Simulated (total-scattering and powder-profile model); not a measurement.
# Pair distribution function of Cu₁₂Sb₄S₁₃

Cu₁₂Sb₄S₁₃, cubic, space group I4̄3m (No. 217), with a = 10.391 Å. The reduced pair distribution function G(r) below was computed from this structure for X-rays, with data up to Q = 30 Å⁻¹.

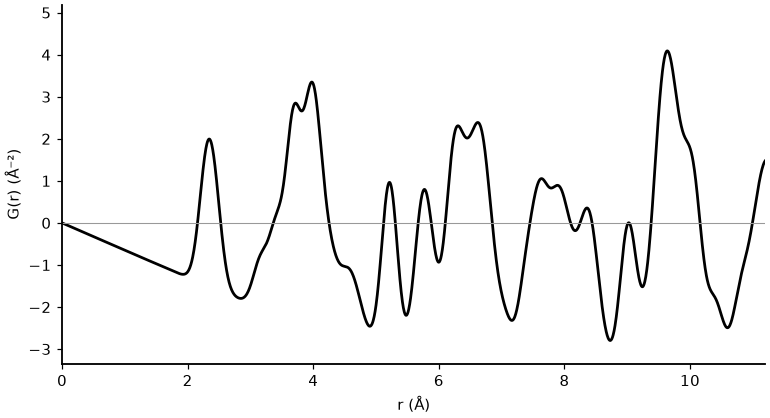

The first peak, at 2.34 Å, comes from Cu–S pairs: in the structure Cu has on average 3.5 S neighbours at 2.23 to 2.34 Å. Sb–S pairs at 2.45 Å lie under the same peak or beside it. Next come Cu–Cu pairs at 3.16 Å. With X-rays a pair counts by the product of its electrons: Sb–Sb weighs 10 times as much as S–S. Below the first distance there are no pairs, so G(r) falls along −4πρ₀r, here with ρ₀ = 0.052 atoms/Å³.
